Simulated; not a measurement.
# Magnons of EuS

EuS (space group Fm3̄m, No. 225); a = 5.957 Å. Magnons computed with PBEsol with a Hubbard term (U − J = 6.0 eV on Eu, a chosen value on which the result depends), from exchange couplings between the atomic moments.

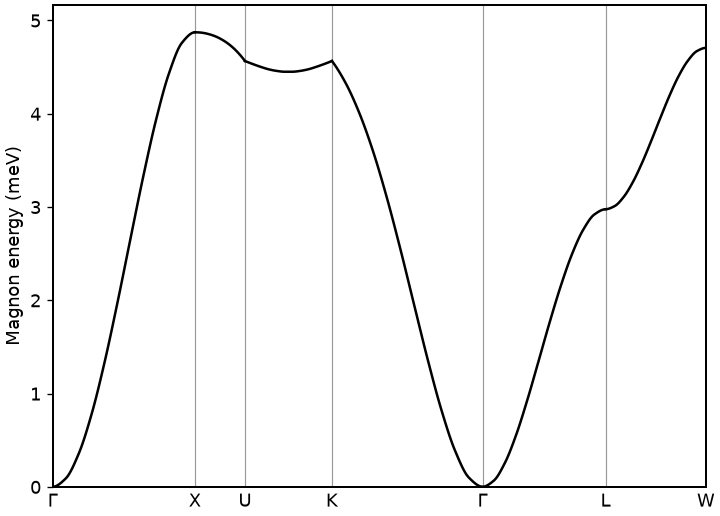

The order computed is ferromagnetic, with moments of 6.87 μB on Eu. It is the lowest of the few orders that were tried for this material, which needn't be the order found in nature. The one branch reaches up to 4.9 meV, at X. From Γ towards X the lowest branch starts as the square of the wavevector, as it should in a ferromagnet; the stiffness in that direction is about 9.6 meV Å². The calculation knows no magnetic anisotropy, which would open a small gap at Γ.

Cost of the run (SCF, exchange couplings and bands, from a saved state, PBEsol+U, spin-polarised, EuS, 2 atoms, k-mesh 10×10×10, cutoff 420 eV): 54 s of wall time on 4 threads of Arm Neoverse V2, shared host. The earlier runs whose files it reads are not counted.
